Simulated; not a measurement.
# Rb2SiF6 (Fm-3m): V_Rb, q = +1, part 2 of 2

One charge state (+1) of a vacancy in Rb2SiF6 (Fm-3m), run in a cell of 36 host atoms with 1 Rb taken out.

Plane-wave PAW DFT, PBEsol; relaxation and single points of a defect supercell at fixed charge in a uniform background.

So far: Set-up; Relaxing the atoms, PBEsol.

### Step 2. Relaxing the atoms, PBEsol (continued)

Level of this step: plane-wave PAW DFT, PBEsol; relaxation of all atoms of a defect supercell at fixed charge in a uniform background; PAW set soft_1.

The steps of the relaxation:

```
step  energy less that of the first step (eV)  largest force component (eV/Å)
   1                                   0.0000                          1.3329
   2                                  -0.2757                          1.0233
   3                                  -0.4814                          0.0250
   4                                  -0.4814                          0.0255
   5                                  -0.4820                          0.0014
```

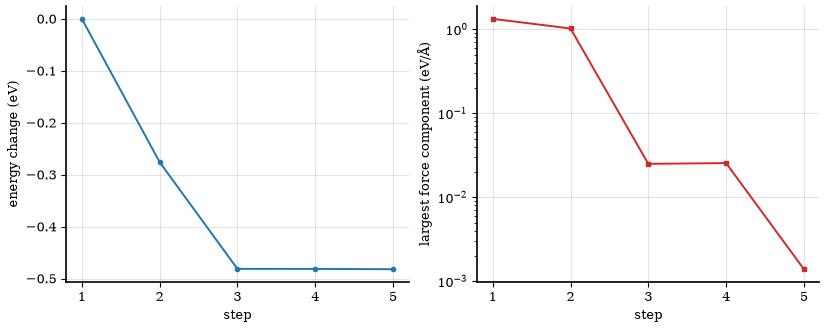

Energy and largest force along the relaxation.

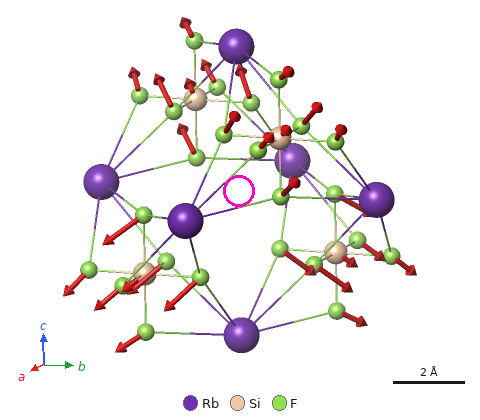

Displacements in the relaxation from the typed sites near the centre, exaggerated, the mean shift taken out; the longest in the cell stands for 0.08 Å. A ring marks the centre wherever it is empty.

The atoms that moved most (Å, from the sites as typed, ahead of the random displacement, the mean shift of all atoms taken out):

```
atom      dx      dy      dz  length
 F16   0.047  -0.047  -0.038   0.077
 F30   0.040  -0.047  -0.044   0.076
 F24   0.046  -0.040  -0.044   0.075
 F35  -0.038   0.045  -0.046   0.075
 F14  -0.045   0.039  -0.046   0.075
 F26  -0.046  -0.037   0.045   0.075
 F31   0.037   0.046   0.045   0.075
 F22  -0.045  -0.044   0.039   0.074
```

The relaxed structure:

```xyz
35
Lattice="8.4193 0.0000 0.0000 0.0000 8.4193 0.0000 0.0000 0.0000 8.4193" Properties=species:S:1:pos:R:3 pbc="T T T"
Rb    2.0991    2.1090    6.3141
Rb    2.1010    6.3176    2.1050
Rb    6.3096    6.3194    6.3138
Rb    2.0996    2.1090    2.1044
Rb    2.1004    6.3182    6.3133
Rb    6.3101    2.1086    6.3151
Rb    6.3093    6.3192    2.1046
Si    0.0162   -0.0171   -0.0192
Si    0.0135    4.2333    4.2286
Si    4.1851   -0.0141    4.2292
Si    4.1859    4.2332   -0.0205
F     0.0383    2.5462    4.2545
F     0.0290    6.6913   -0.0323
F     4.1603    2.5461   -0.0468
F     4.1731    6.6942    4.2419
F     0.0421   -0.0432    1.6679
F     0.0263    4.2461    5.9395
F     4.1722   -0.0265    5.9400
F     4.1607    4.2583    1.6666
F     0.0285   -0.0291    6.6890
F     0.0390    4.2587    2.5414
F     4.1596   -0.0400    2.5421
F     4.1730    4.2463    6.6878
F     0.0415    1.6701   -0.0444
F     0.0270    5.9442    4.2409
F     4.1587    1.6730    4.2546
F     4.1733    5.9441   -0.0325
F     2.4741   -0.0274    4.2414
F     2.4750    4.2456   -0.0326
F     6.7483   -0.0429   -0.0447
F     6.7456    4.2598    4.2544
F     1.7271   -0.0292   -0.0320
F     1.7245    4.2450    4.2409
F     5.8722   -0.0392    4.2550
F     5.8731    4.2590   -0.0467
```

The largest force component ends at 0.0014 eV/Å, within the tolerance of 0.02 eV/Å. The energy fell by 0.48 eV, counted from the randomly displaced start.

The atoms nearest to the centre after the run:

```
atom  distance (Å)
 F12         3.067
 F16         3.068
 F24         3.068
 F34         3.068
 F30         3.069
 F21         3.070
 F22         3.072
 F31         3.074
 F26         3.075
 F14         3.076
 F35         3.076
 F19         3.077
```

### Step 3. Levels and charges at this geometry

This run also reports how far each state near the gap is spread.

The input, qp1.point/input.yaml:

```yaml
crystal:
  checkpoint: "../qp1.relax_smeared.run"
  host: checkpoint
total_charge: 1
basis:
  ecutwfc: 420
  xc_grid: 2
hamiltonian:
  xc: pbesol
  pseudopotentials: { kind: paw, paw: { folder: soft_1 }, xc_functional: pbe }
kpoints:
  mp_grid: { grid: [1, 1, 1] }
scf:
  occupations: { method: fermi_dirac, width: 0.01 }
  max_iter: 60
output:
  forces: true
  eigenvalues: true
  charged_corrections:
    epsilon: 1.95
    static_epsilon: 5.55
    defect_position: [0.75, 0.25, 0.25]
  eigenstates: { localisation: true }
  populations: true
  band_densities: [{ bands: [v1, v1] }, { bands: [c1, c1] }]
  write_density: true
  write_potential: true
  volumetric_format: npy
checkpoint:
  read: "../qp1.relax_smeared.run"
  write: "../qp1.point.run"
  compress: false
  write_wavefunctions: false
  write_every: 100000
```

Started as:

```console
dft run input.yaml --threads 4 --pin off --max-ram 15073MiB --backend cpu --events-out ev --progress --plain --runs-dir out
```

Numbers of over 12 decimals in the logs are rounded to 6 here.

The program printed:

```text
[...]
crystal.checkpoint: the structure is that of <dir>, a `relax` run, at its step 5: its result, under pbesol at a charge of 1 e; 35 atoms read, 0 with a starting moment; crystal.structure_sha256 for this input is
[...]
Crystal: 35 atoms, lattice volume = 596.789 Å³
Basis set: ecut = 420 eV, 11633 PW (Γ), exchange–correlation on 120×120×120 points (8 copies of the dense FFT grid, shifted against one another)
Bands: 158, of which v1, the nominal top of the filled ones, is band 123 counted from 1 (122 counted from 0)
Symmetry: 1 space group operations
[...]
k-points: 1
[...]
Stability of the state it starts from, as read at its close in the unpolarized treatment: not read negative (Ritz values of 1 − χ₀K, real part plus size of imaginary part, from 1.1 to 1.2, by its mixing steps under no symmetry)
[...]
SCF iter   1: F=—  HF=-44256.497929 eV  |F-HF|=—  |Δ(HF+E_count)|=         —  Δρ=3.27e-6  dr2=6.90e-8  ethr=8.87e-11  ⟨swp⟩=3.0  Hψ=258  notcnv=0
[...]
SCF iter   3: F=-44256.497929 eV  HF=-44256.497929 eV  |F-HF|=3.66e-8  |Δ(HF+E_count)|=   3.67e-9  Δρ=2.55e-6  dr2=4.44e-8  ethr=2.80e-11  ⟨swp⟩=6.0  Hψ=786  notcnv=0
SCF 1 converged in 3 iterations: F = -44256.497929 eV  dr2 = 4.44e-8
[...]
WARN: The input density's exchange-correlation potential varies sharply where the density is thin. Do not read a vacuum level from v_tot or v_xc, or from such a field of the output density. [...]
SCF converged after 3 iterations
Free energy (F): -44256.497929 eV
[...]
Internal energy: -44256.447168 eV  (E = F + TS)
E sigma→0 (E₀):  -44256.472549 eV
Entropy (-TS):   -0.050761 eV (-1.450 meV/atom)
Fermi energy:    -0.190133 eV
[...]
--- Forces (eV/Å), atoms counted from 1 ---
  atom   1  Rb     0.00044499     0.00018429     0.00015405
  atom   2  Rb    -0.00008625     0.00008002     0.00000578
  [... 9 atoms left out ...]
  atom  12  F      0.00044453    -0.00004265    -0.00008893
  [... 1 atom left out ...]
  atom  14  F     -0.00003518    -0.00081543     0.00085506
  [... 1 atom left out ...]
  atom  16  F     -0.00074712     0.00068298    -0.00054754
  [... 4 atoms left out ...]
  atom  21  F     -0.00000560    -0.00012640    -0.00022845
  atom  22  F      0.00026891     0.00005133    -0.00080188
  [... 1 atom left out ...]
  atom  24  F     -0.00044878     0.00081770    -0.00017956
  [... 1 atom left out ...]
  atom  26  F      0.00075212    -0.00005847    -0.00007338
  [... 3 atoms left out ...]
  atom  30  F     -0.00074979     0.00044974     0.00000468
  atom  31  F      0.00029716    -0.00034978    -0.00006416
  [... 2 atoms left out ...]
  atom  34  F     -0.00020785    -0.00002591    -0.00012887
  [... 1 atom left out ...]
  max |Σ_I F_I| component: 8.15e-5 eV/Å
--- Charged-cell corrections in eV (Makov–Payne, q = +1.000 e, ε = 1.950 of the electrons, 5.550 with the ions) ---
[...]
E_corr1          = +1.244281  (monopole, q²α_M/2εL)
  F Makov-Payne    = n/a  (the rows are of the electrons' constant alone; dft place-levels tells what screens the charge)
[...]
--- Band table (eV) ---
[...]
--- Löwdin populations: 35 sites ---
  site symbol       q [e]
     0     Rb      8.1009
     1     Rb      8.1009
  [... 9 atoms left out ...]
    11      F      7.4513
  [... 1 atom left out ...]
    13      F      7.4514
  [... 1 atom left out ...]
    15      F      7.4515
  [... 4 atoms left out ...]
    20      F      7.4513
    21      F      7.4514
  [... 1 atom left out ...]
    23      F      7.4515
  [... 1 atom left out ...]
    25      F      7.4514
  [... 3 atoms left out ...]
    29      F      7.4515
    30      F      7.4514
  [... 2 atoms left out ...]
    33      F      7.4514
  [... 1 atom left out ...]
  spilling = 0.006024 (of n_electrons = 246.000000)
--- Band densities, each state counted as filled ---
  window                                       electrons  max residual (eV)  cut levels
  bands: [v1, v1]                               2.000000             3.2e-9           1
  bands: [c1, c1]                               2.000000             3.2e-9           1
```

The job ended after 2.4 s (4 threads of Arm Neoverse V2, shared host; peak memory 0.6 GiB; 7.1 s of CPU time).

From eigenstates.tsv, first k-point; energies on the run's zero. The participation number counts the atoms that a state is spread over, of 35; bands count from 0.

```
spin  band  energy (eV)  occupation  participation  largest share on  share
both   118       -0.230        1.96           24.3               F12   0.04
both   119       -0.208        1.72           21.4               F34   0.07
both   120       -0.208        1.72           21.4               F14   0.06
both   121       -0.202        1.54           19.6               F16   0.07
both   122       -0.202        1.54           20.4               F24   0.08
both   123       -0.202        1.54           22.7               F12   0.06
both   124        7.516        0.00           33.9               F15   0.03
both   125        9.809        0.00           23.7               Rb6   0.08
both   126        9.809        0.00           23.7               Rb4   0.09
both   127        9.956        0.00           28.9               Rb5   0.08
both   128       10.147        0.00           18.7               F33   0.10
```

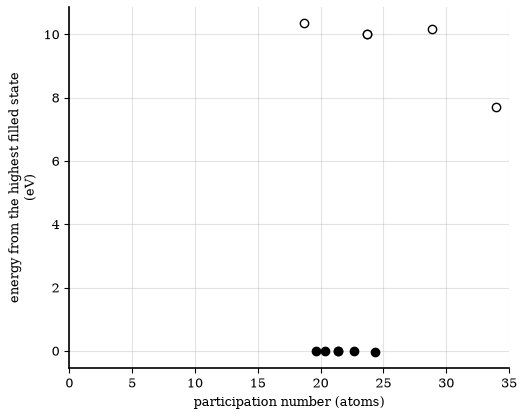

States next to the filling edge at the first k-point: energy against spread. Filled marks are occupied, open marks empty.

Löwdin populations of the atoms near the centre, and their excess over far atoms of the same element, which can also hold differences between inequivalent host sites (the log counts sites from 0):

```
atom  distance from the centre (Å)  electrons  excess
 F12                          3.07      7.451  -0.027
 F16                          3.07      7.452  -0.027
 F24                          3.07      7.451  -0.027
 F34                          3.07      7.451  -0.027
 F30                          3.07      7.452  -0.027
 F21                          3.07      7.451  -0.027
 F22                          3.07      7.451  -0.027
 F31                          3.07      7.451  -0.027
```

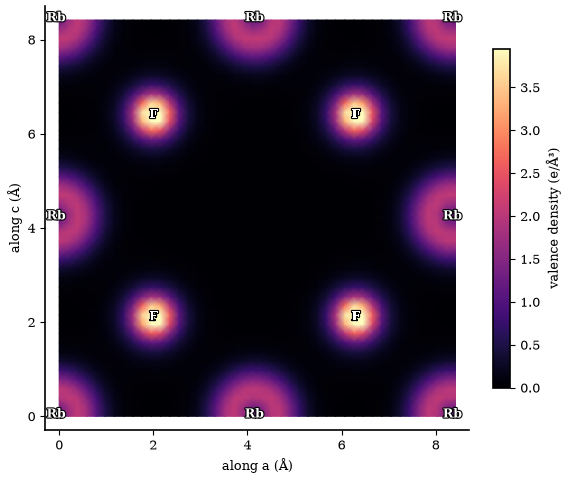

Valence density in the ac plane at fractional y = 0.250, through the centre, with atoms of Rb and F within 0.45 Å of it. It is the smooth field of the valence electrons, not physical close to the nuclei.

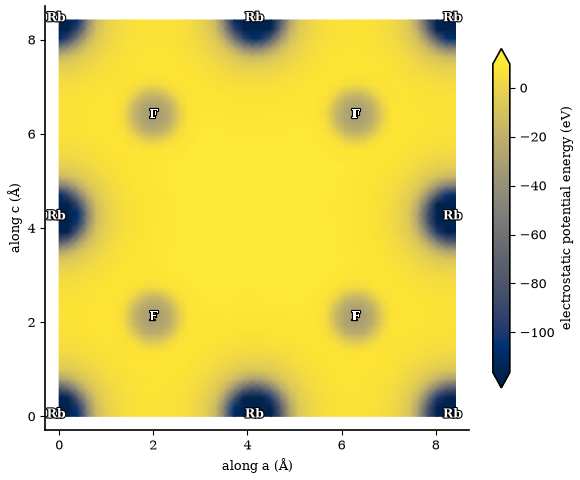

Electrostatic potential energy in the ac plane at fractional y = 0.250, through the centre, with atoms of Rb and F within 0.45 Å of it. With pseudopotentials it is smooth inside the atoms' cores, unlike the true potential.

### Step 4. A series in k-mesh

The input, qp1.s0/input.yaml:

```yaml
crystal:
  checkpoint: "../qp1.relax_smeared.run"
  host: checkpoint
total_charge: 1
basis:
  ecutwfc: 420
  xc_grid: 2
hamiltonian:
  xc: pbesol
  pseudopotentials: { kind: paw, paw: { folder: soft_1 }, xc_functional: pbe }
kpoints:
  mp_grid: { grid: [1, 1, 1], shift: [0.25, 0.25, 0.25] }
scf:
  occupations: { method: fermi_dirac, width: 0.01 }
  max_iter: 60
output:
  forces: true
  eigenvalues: true
  charged_corrections:
    epsilon: 1.95
    static_epsilon: 5.55
    defect_position: [0.75, 0.25, 0.25]
checkpoint:
  read: "../qp1.relax_smeared.run"
  write: "../qp1.s0.run"
  compress: false
  write_wavefunctions: false
  write_every: 100000
```

Single points on the same structure, on Arm Neoverse V2, shared host:

```
            setting  threads  energy less the last (eV)  largest force (eV/Å)  SCF cycles   time  peak memory (GiB)
1x1x1 quarter point        4                     0.0110                 0.011          22  8.7 s               0.82
  1x1x1 zone corner        4                     0.0722                 0.018          16  4.3 s               0.78
        2x2x2 Gamma        4                    -0.0104                 0.005           8   16 s                2.1
      2x2x2 shifted        4                     0.0106                 0.006          14   21 s                1.9
        3x3x3 Gamma        4                     0.0000                 0.003          10   63 s                2.4
```

From the caveats of place-levels on the PBEsol run of this state at the zone centre alone, each cut to its opening words:

- charge +1: it parts from the run at its places by a charge that spreads by about 3.9 Å along one vector (1.5 Å or more is wide), by its potential at epsilon 1.95, taken [...]
- charge +1: its only k-point is the zone centre, where a defect's energies can be off by tenths of an eV or more
- charge +1: its alignment with the host at atomic sites is doubtful: the mean over the far sites moves by +0.2185 eV from their farther parts to their nearer, more than [...]

### Step 5. Outcome

| Item | Value |
| --- | --- |
| charge | +1 |
| total moment | none, the run has no spin polarisation |
| energy over the lowest state of this charge, uncorrected | 0.08 eV |
| energy gained in the first finished relaxation of this state as set up | 0.48 eV, from the randomly displaced start |
| largest displacement from the ideal sites | 0.08 Å |
| atoms nearest to the centre | F 3.07, F 3.07, F 3.07, F 3.07, F 3.07, F 3.07, F 3.07, F 3.07, F 3.07, F 3.08, F 3.08, F 3.08 Å |
| states at the filling edge | filled in part |

At charge +1 the cell relaxes by 0.48 eV from its start (a figure that depends in part on that start) in its first finished relaxation; after the last one (PBEsol) atoms stand up to 0.08 Å from the ideal sites. place-levels (PBEsol) holds charge +1 at 2 μB (lowest) and 0 μB (0.08 eV over the lowest), and puts (+1/0) at 0.00 eV (with band filling) above the valence top, with a gap of 7.26 eV. Another run of this charge, with another spin or start, lies 0.08 eV lower under PBEsol at the zone centre alone, a margin that sampling or further relaxation can turn. The energy fell by 0.482 eV from the randomly displaced start; against the sites as typed, F16 ends farthest off, by 0.08 Å, once the mean shift is taken out. Under PBEsol at the zone centre alone, some levels at the filling edge are filled in part, under a smearing of 0.01 eV. Fixed occupations did not converge here, and a width of 0.01 eV did. Keep in mind: sampling at the zone centre alone can move energies of charged and open-shell states by tenths of an eV or more in cells of this size; the images are only 8.4 Å apart; PBEsol makes the gap too small and tends to spread out bound carriers.

[Logs are printed without paths, hosts, clocks, repeated set-up lines and the standing remarks that a program may print on its own settings, such as how far it seeks lower states.]

[Hosts, paths, dates, database ids (printed as entryN), source tags and the programs' standing remarks are cut or masked in the printed files.]

[A defect's name tells the site on which it was built; relaxed atoms can leave that site.]

[For some hosts the program warned that the k-mesh of the response run may be too coarse for force constants and the static dielectric constant; such warnings are not shown here.]
